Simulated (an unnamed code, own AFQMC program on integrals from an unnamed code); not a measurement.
# The titanium atom (triplet): AFQMC on the coupled-cluster ladder, def2-SVP, part 2 of 2

unnamed code, Gaussian basis, and an in-house AFQMC program on its integrals; all values are calculated; def2-SVP, frozen cores. The steps go on from the part before.

### 12 CCSDT(Q) on UHF

in.yaml

```yaml
crystal:
  periodic: [false, false, false]
  atoms:
    - {symbol: Ti, position_ang: [0.000000, 0.000000, 0.000000]}
basis:
  gaussian: {orbitals: def2-SVP}
magnetization: {spin_polarized: true, initial_magnetization: 2}
correlation: {method: ccsdt_q, electrons: outside_noble_gas}
```

Command:

```
> dft run in.yaml --threads 1 --pin off --events-out ev --progress --plain --max-ram 24576MiB --backend cuda --devices 0, --max-vram 18GiB
```

The program printed:

```text
Functional definition: HF
  name "HF"
  cite "Fock, Z. Phys. 61, 126 (1930) doi:10.1007/BF01340294"
  parent pbe
  exchange = exact_x
  correlation = 0
310 factors; integrals over basis functions are off by at most 4.2e-8 eV
mean field evaluation 1: about -23082.0609 eV, gradient 1.0e1 eV
mean field evaluation 2: about -23082.0617 eV, gradient 1.0e1 eV
mean field evaluation 4: about -23082.9620 eV, gradient 8.7e-1 eV
mean field evaluation 8: about -23083.0540 eV, gradient 3.4e-1 eV
mean field evaluation 16: about -23083.0732 eV, gradient 1.4e-6 eV
mean field evaluation 32: about -23083.0504 eV, gradient 2.6e-2 eV
mean field evaluation 64: about -23082.7648 eV, gradient 5.2e-3 eV
mean field evaluation 96: about -23083.0550 eV, gradient 4.2e-1 eV
mean field evaluation 128: about -23083.0702 eV, gradient 7.4e-1 eV
mean field evaluation 160: about -23083.0564 eV, gradient 6.0e-1 eV
mean field evaluation 192: about -23080.6226 eV, gradient 1.2e1 eV
mean field evaluation 224: about -23083.0732 eV, gradient 6.1e-4 eV
mean field evaluation 256: about -23081.9420 eV, gradient 2.1e0 eV
mean field evaluation 288: about -23081.5604 eV, gradient 6.7e-2 eV
mean field evaluation 320: about -23080.8328 eV, gradient 2.3e-1 eV
mean field evaluation 352: about -23080.6101 eV, gradient 6.6e-1 eV
mean field evaluation 384: about -23080.3683 eV, gradient 8.8e-1 eV
mean field evaluation 416: about -23079.9382 eV, gradient 3.2e-1 eV
mean field evaluation 448: about -23080.1052 eV, gradient 1.6e0 eV
mean field evaluation 480: about -23080.0688 eV, gradient 2.6e-1 eV
mean field evaluation 512: about -23079.7191 eV, gradient 3.2e-3 eV
mean field evaluation 544: about -23079.8800 eV, gradient 1.8e0 eV
mean field evaluation 576: about -23083.0725 eV, gradient 1.3e-1 eV
mean field evaluation 608: about -23082.7647 eV, gradient 3.8e-2 eV
mean field evaluation 640: about -23082.7648 eV, gradient 4.2e-4 eV
mean field evaluation 672: about -23080.8355 eV, gradient 7.0e-2 eV
mean field -23083.07316074 eV, -848.2872923882 hartree, gradient 2.2e-6 eV, S^2 2.007726; 28 other end points of the search recorded, 0 dependent functions left out
determinant -23083.07316074 eV, -848.2872923882 hartree, with singles and doubles -23084.17173907 eV, -848.3276643971 hartree
determinant -23082.76481115 eV, -848.2759607499 hartree, with singles and doubles -23084.03444444 eV, -848.3226189128 hartree
determinant -23081.86246889 eV, -848.2428002833 hartree, with singles and doubles -23083.24232904 eV, -848.2935092086 hartree
determinant -23081.56026025 eV, -848.2316943207 hartree, with singles and doubles -23082.46467114 eV, -848.2649308079 hartree
determinant -23081.29708176 eV, -848.2220226895 hartree, with singles and doubles -23082.26249663 eV, -848.2575010316 hartree
determinant -23080.83815767 eV, -848.2051575404 hartree, with singles and doubles -23082.08701391 eV, -848.2510521608 hartree
determinant -23080.73830723 eV, -848.2014881044 hartree, with singles and doubles -23081.69856345 eV, -848.2367768696 hartree
determinant -23080.72981124 eV, -848.2011758824 hartree, with singles and doubles -23082.01481355 eV, -848.2483988464 hartree
determinant -23080.13150876 eV, -848.1791886719 hartree, with singles and doubles -23080.98198690 eV, -848.2104431672 hartree
determinant -23080.10442796 eV, -848.1781934707 hartree, with singles and doubles -23081.15648263 eV, -848.2168557668 hartree
determinant -23080.04694875 eV, -848.1760811489 hartree, with singles and doubles -23080.87689413 eV, -848.2065810789 hartree
determinant -23080.01123050 eV, -848.1747685273 hartree, with singles and doubles -23081.17724160 eV, -848.2176186451 hartree
determinant -23079.88921092 eV, -848.1702843905 hartree, with singles and doubles -23081.24316742 eV, -848.2200413743 hartree
determinant -23079.71909951 eV, -848.1640329116 hartree, with singles and doubles -23080.70251566 eV, -848.2001727885 hartree
determinant -23079.60205149 eV, -848.1597314761 hartree, with singles and doubles -23080.38193113 eV, -848.1883915243 hartree
determinant -23083.07316074 eV, -848.2872923882 hartree, with singles and doubles -23084.17272456 eV, -848.3277006135 hartree
determinant -23082.76481115 eV, -848.2759607499 hartree, with singles and doubles -23084.07520290 eV, -848.3241167585 hartree
9 core orbitals not correlated: weight in the atoms' cores, before any rotation towards them, 1.000 or more for the frozen orbitals, at most 0.000 for the correlated occupied ones
reference -23083.07316074 eV, -848.2872923882 hartree; 3, 1 occupied and 19, 21 virtual orbitals, 310 factors
second order -0.75702075 eV of doubles, -0.00000000 eV of singles
cycle   1  -0.95700385 eV  change   -2.0e-1 eV  update   6.6e-2
cycle   2  -1.11743835 eV  change   -1.6e-1 eV  update   3.5e-2
cycle   3  -1.12260155 eV  change   -5.2e-3 eV  update   7.5e-3
cycle   4  -1.12974922 eV  change   -7.1e-3 eV  update   4.3e-3
cycle   5  -1.13169653 eV  change   -1.9e-3 eV  update   2.4e-3
cycle   6  -1.13289206 eV  change   -1.2e-3 eV  update   1.2e-3
cycle   7  -1.13348734 eV  change   -6.0e-4 eV  update   6.0e-4
cycle   8  -1.13300721 eV  change    4.8e-4 eV  update   2.9e-4
cycle   9  -1.13304705 eV  change   -4.0e-5 eV  update   1.7e-4
cycle  10  -1.13291247 eV  change    1.3e-4 eV  update   5.0e-5
cycle  11  -1.13293791 eV  change   -2.5e-5 eV  update   4.6e-5
cycle  12  -1.13295499 eV  change   -1.7e-5 eV  update   3.4e-5
cycle  13  -1.13296780 eV  change   -1.3e-5 eV  update   2.4e-5
cycle  14  -1.13297212 eV  change   -4.3e-6 eV  update   1.6e-5
cycle  15  -1.13297277 eV  change   -6.5e-7 eV  update   1.3e-5
cycle  16  -1.13297248 eV  change    2.9e-7 eV  update   1.1e-5
cycle  17  -1.13297248 eV  change   -3.6e-9 eV  update   1.0e-5
cycle  18  -1.13297237 eV  change    1.1e-7 eV  update   9.1e-6
cycle  19  -1.13297223 eV  change    1.4e-7 eV  update   7.9e-6
cycle  20  -1.13297241 eV  change   -1.8e-7 eV  update   5.9e-6
cycle  21  -1.13297236 eV  change    5.6e-8 eV  update   5.1e-6
cycle  22  -1.13297242 eV  change   -6.4e-8 eV  update   1.9e-6
cycle  23  -1.13297241 eV  change    1.1e-8 eV  update   4.0e-7
perturbative correction -0.00048837 eV, -0.0000179473 hartree
Total energy: -23084.20662152 eV, -848.3289463037 hartree
```

Run time: 19 s. Hardware: 1 × NVIDIA H100 80GB HBM3 with 1 thread of AMD EPYC 7R13 (Zen 3), shared host; peak host memory 1.5 GiB.

From the report: ⟨S²⟩ of the determinant 2.008 (pure triplet: 2.00); correlation -1.1335 eV; T1 0.024; largest double amplitude 0.14.

### 13 Phaseless AFQMC, CISD trial on UHF

It reads the integrals that the CCSD(T) run on this determinant wrote.

Command:

```
> afqmc ham --method phaseless --trial cisd --walkers 4000 --populations 20 --least-time 60 --time-step 0.005 --steps-per-block 50 --equilibration-blocks 40 --max-blocks 4000 --target-error 7e-05 --factor-cut 1e-05 --start spin_pure --seed 2318 --release-times 0.24,0.5,1,1.5 --release-step 0.02 --release-every 3 --taylor-order 6
```

The program printed:

```text
orbitals 22  electrons 3 1  factors 175 of 236
reference energy -848.28729243 Eh
CCSD correlation -0.04040656 Eh in 12 cycles, weight of the determinant in the CISD state 0.9258
energy of the start -848.327684 Eh
 block  time / (1/Eh)  mean weight  energy / Eh
     1     0.250  1.0001  -848.327689
     2     0.500  1.0001  -848.327756
     3     0.750  0.9999  -848.327852
     4     1.000  1.0000  -848.327945
     5     1.250  1.0000  -848.328031
     6     1.500  0.9999  -848.328114
     7     1.750  0.9999  -848.328189
     8     2.000  1.0000  -848.328264
     9     2.250  1.0000  -848.328285
    10     2.500  1.0000  -848.328359
    11     2.750  0.9999  -848.328366
    13     3.250  0.9999  -848.328406
    15     3.750  0.9999  -848.328461
    17     4.250  1.0000  -848.328491
    19     4.750  1.0001  -848.328633
    21     5.250  1.0000  -848.328666
    23     5.750  0.9999  -848.328744
    25     6.250  0.9999  -848.328780
    27     6.750  1.0000  -848.328712
    29     7.250  1.0001  -848.328778
    31     7.750  1.0000  -848.328761
    33     8.250  0.9997  -848.328785
    35     8.750  1.0000  -848.328697
    37     9.250  1.0001  -848.328719
    39     9.750  1.0001  -848.328740
    41    10.250  0.9999  -848.328768
    43    10.750  1.0001  -848.328674
    45    11.250  1.0000  -848.328703
    47    11.750  0.9996  -848.328808
    49    12.250  1.0001  -848.328762
    51    12.750  0.9998  -848.328627
    53    13.250  1.0000  -848.328634
    55    13.750  0.9999  -848.328570
    57    14.250  0.9999  -848.328535
    59    14.750  0.9998  -848.328527
    61    15.250  0.9999  -848.328470
    63    15.750  0.9998  -848.328665
    65    16.250  1.0002  -848.328658
    67    16.750  0.9998  -848.328704
    69    17.250  1.0000  -848.328739
    71    17.750  0.9999  -848.328744
    73    18.250  0.9999  -848.328749
    75    18.750  1.0002  -848.328650
    77    19.250  0.9998  -848.328608
    79    19.750  0.9997  -848.328622
    81    20.250  0.9998  -848.328445
    83    20.750  1.0001  -848.328558
    85    21.250  1.0002  -848.328617
    87    21.750  0.9997  -848.328711
    89    22.250  1.0002  -848.328796
error from the spread of 20 populations
released: time / (1/Eh)  energy / Eh  error  mean overlap
  0.24  -848.328705  0.000033  1.0009
  0.50  -848.328745  0.000027  1.0008
  1.00  -848.328780  0.000017  1.0029
  1.50  -848.328834  0.000032  1.0006
energy -848.328655 +/- 0.000030 Eh
```

Energy -23084.1987 ± 0.0008 eV. Caveats: constraint bias not in the error.

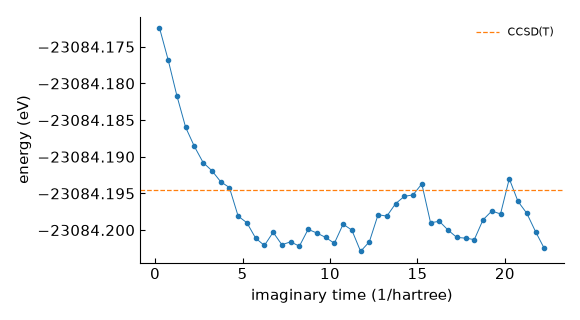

Block energies along the walk.

### 14 Phaseless AFQMC, single-determinant trial on UHF

It reads the integrals that the CCSD(T) run on this determinant wrote.

Command:

```
> afqmc ham --method phaseless --trial hf --walkers 4000 --populations 20 --least-time 40 --time-step 0.005 --steps-per-block 20 --equilibration-blocks 160 --max-blocks 4000 --target-error 0.00036 --factor-cut 1e-05 --start spin_pure --seed 6143 --taylor-order 6
```

The program printed:

```text
orbitals 22  electrons 3 1  factors 175 of 236
reference energy -848.28729243 Eh
CCSD correlation -0.04040656 Eh in 12 cycles, weight of the determinant in the CISD state 0.9258
energy of the start -848.287323 Eh
 block  time / (1/Eh)  mean weight  energy / Eh
     1     0.100  1.0001  -848.290810
     2     0.200  1.0001  -848.293952
     3     0.300  1.0001  -848.296486
     4     0.400  1.0001  -848.298683
     5     0.500  1.0001  -848.300518
     6     0.600  1.0002  -848.302143
     7     0.700  1.0001  -848.303830
     8     0.800  1.0001  -848.305383
     9     0.900  1.0001  -848.306525
    10     1.000  1.0000  -848.307571
    15     1.500  0.9999  -848.312248
    22     2.200  0.9999  -848.315889
    29     2.900  0.9999  -848.319115
    36     3.600  1.0000  -848.321526
    43     4.300  1.0000  -848.323263
    50     5.000  0.9999  -848.324907
    57     5.700  0.9999  -848.327122
    64     6.400  1.0001  -848.326071
    71     7.100  1.0000  -848.327886
    78     7.800  0.9998  -848.327996
    85     8.500  1.0000  -848.330124
    92     9.200  1.0000  -848.328255
    99     9.900  0.9998  -848.328140
   106    10.600  0.9999  -848.327532
   113    11.300  1.0002  -848.327116
   120    12.000  0.9999  -848.327621
   127    12.700  0.9996  -848.327652
   134    13.400  1.0000  -848.327999
   141    14.100  0.9995  -848.327113
   148    14.800  1.0002  -848.327439
   155    15.500  0.9998  -848.326915
   162    16.200  0.9997  -848.327265
   169    16.900  0.9999  -848.326636
   176    17.600  0.9998  -848.328407
   183    18.300  1.0002  -848.330083
   190    19.000  0.9998  -848.327874
   197    19.700  0.9998  -848.327603
   204    20.400  0.9996  -848.327193
   211    21.100  1.0000  -848.327465
   218    21.800  1.0002  -848.325804
   225    22.500  1.0001  -848.325649
   232    23.200  1.0001  -848.324651
   239    23.900  1.0003  -848.324892
   246    24.600  0.9999  -848.324979
   253    25.300  1.0001  -848.326106
   260    26.000  0.9997  -848.326834
   267    26.700  1.0000  -848.326420
   274    27.400  1.0004  -848.328585
   281    28.100  0.9999  -848.326254
   288    28.800  1.0001  -848.325264
   295    29.500  1.0003  -848.325926
error from the spread of 20 populations
energy -848.326602 +/- 0.000352 Eh
```

Energy -23084.1428 ± 0.0096 eV. Caveats: constraint bias not in the error.

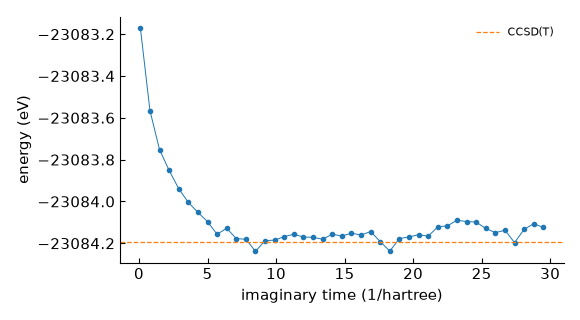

Block energies along the walk.

### 15 Free-projection AFQMC, CISD trial on UHF

It reads the integrals that the CCSD(T) run on this determinant wrote.

Command:

```
> afqmc ham --method free --trial cisd --walkers 4000 --time-step 0.03 --max-blocks 4000 --target-error 0.00014 --factor-cut 1e-05 --seed 4407 --times 0,0.3,0.6,1.2,1.8,2.4,3.6,4.8,6 --taylor-order 8
```

The program printed:

```text
orbitals 22  electrons 3 1  factors 175 of 236
reference energy -848.28729243 Eh
CCSD correlation -0.04040656 Eh in 12 cycles, weight of the determinant in the CISD state 0.9258
repeat  energy at the last time / Eh  error
    10  -848.328900  0.000013
    20  -848.328899  0.000011
    30  -848.328897  0.000008
time / (1/Eh)  energy / Eh  error  mean overlap
  0.00  -848.327692  0.000001  1.0801
  0.30  -848.328126  0.000003  1.0796
  0.60  -848.328362  0.000004  1.0793
  1.20  -848.328579  0.000003  1.0807
  1.80  -848.328680  0.000005  1.0815
  2.40  -848.328744  0.000004  1.0822
  3.60  -848.328815  0.000005  1.0850
  4.80  -848.328861  0.000007  1.0851
  6.00  -848.328893  0.000009  1.0859
energy -848.328893 +/- 0.000009 Eh
```

Hardware: 1 × NVIDIA H100 80GB HBM3 with 2 threads of AMD EPYC 7R13 (Zen 3), shared host.

Energy -23084.2052 ± 0.0002 eV. Caveats: remainder of the start not in the error.

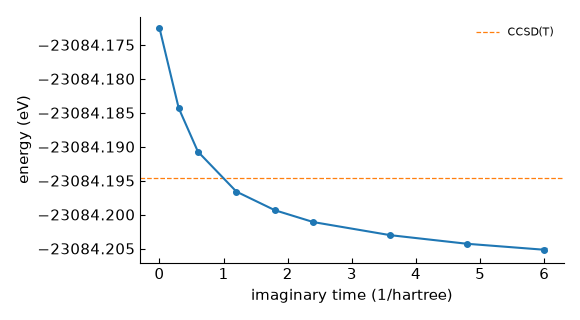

Energy against projection time, with error bars.

### 16 AFQMC on the ladder

The full CI on restricted orbitals is not used as the yardstick for these unrestricted rows.

On the UHF determinant, counted from CCSDT(Q) (a yardstick, not exact):

```
                                                              level  energy (eV)  from CCSDT(Q) (meV)  statistical error (meV)
                                                                 HF  -23083.0732              +1133.5                               
                                                                MP2  -23083.8301               +376.5                               
                                                               CCSD  -23084.1727                +34.0                               
                                                            CCSD(T)  -23084.1945                +12.1                               
                                                           CCSDT(Q)  -23084.2066                  0.0                               
              Phaseless AFQMC, CISD trial, step 0.005, 4000 walkers  -23084.1987                 +7.9                      0.8
Phaseless AFQMC, single-determinant trial, step 0.005, 4000 walkers  -23084.1428                +63.8                      9.6
         Free-projection AFQMC, CISD trial, step 0.03, 4000 walkers  -23084.2052                 +1.4                      0.2
```

The functionals' totals stand on their own zeros and serve differences with other points: PBE -23102.228 eV; r2SCAN -23107.653 eV; PBE0 -23103.357 eV; B3LYP -23109.411 eV; wB97M-V -23107.567 eV; B2PLYP -23102.264 eV.

### 17 What came out

This closing draws on all 2 parts.

```
                                                      quantity            value
                                  CCSD(T) on UHF from CCSDT(Q)        +12.1 meV
              Phaseless AFQMC, CISD trial on UHF from CCSDT(Q)   +7.9 ± 0.8 meV
Phaseless AFQMC, single-determinant trial on UHF from CCSDT(Q)  +63.8 ± 9.6 meV
        Free-projection AFQMC, CISD trial on UHF from CCSDT(Q)   +1.4 ± 0.2 meV
```

What this shows: On UHF the phaseless walk with the CISD trial lies +7.9 meV from CCSDT(Q), 10 times its error bar. A single-determinant trial moves the result by +55.9 meV. Free projection has no constraint; at the last time it gives +1.4 ± 0.2 meV, and from a start that isn't spin pure other spins can mix in. Error bars are statistical and leave out the constraint, the time step and what remains of the start.
